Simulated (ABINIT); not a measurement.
# Rh: Eliashberg function

Rhodium (Rh) in the cubic space group Fm3̄m, a = 3.833 Å. Computed with PBE in ABINIT: phonons by linear response on 6 × 6 × 6 wavevectors, at the computed lattice constants.

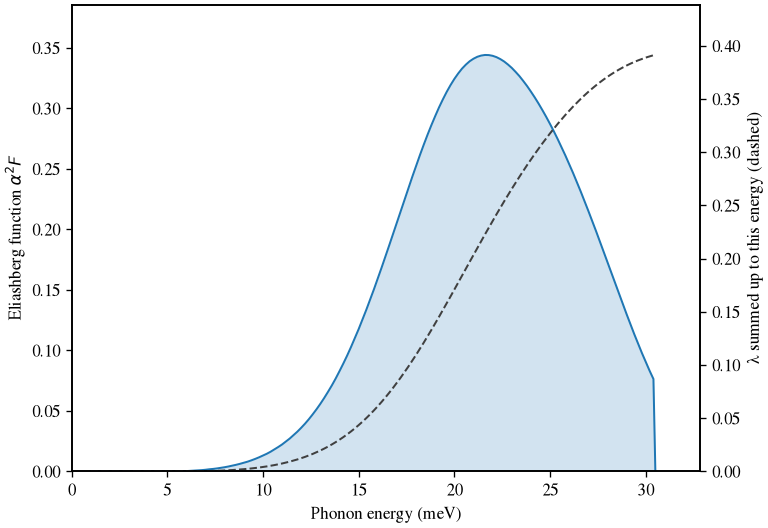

α²F counts the phonons at each energy, weighted by how strongly they scatter electrons at the Fermi level; λ is twice the integral of α²F(ω)/ω. The dashed line ends at λ = 0.40. Half of it comes from phonons under 20.8 meV. The logarithmic mean of the phonon energies, weighted by the coupling, is 20.3 meV.

Measured cost of this study's runs, whether or not they are used above (ABINIT, PBE, Rh, 1 atom, cutoff 40 Ha), all on 16 MPI ranks of Arm Neoverse V2, shared host:

| run | k-mesh | q-mesh | wall time |
| --- | --- | --- | --- |
| single point | 12×12×12 | – | 3.8 s |
| phonons by linear response | 12×12×12 | 6×6×6 | 31 min |
| electron-phonon coupling | 24×24×24 | 6×6×6 | 63 s |

Each time is that of one step. Some steps read the files of earlier runs, which need not all be listed here.
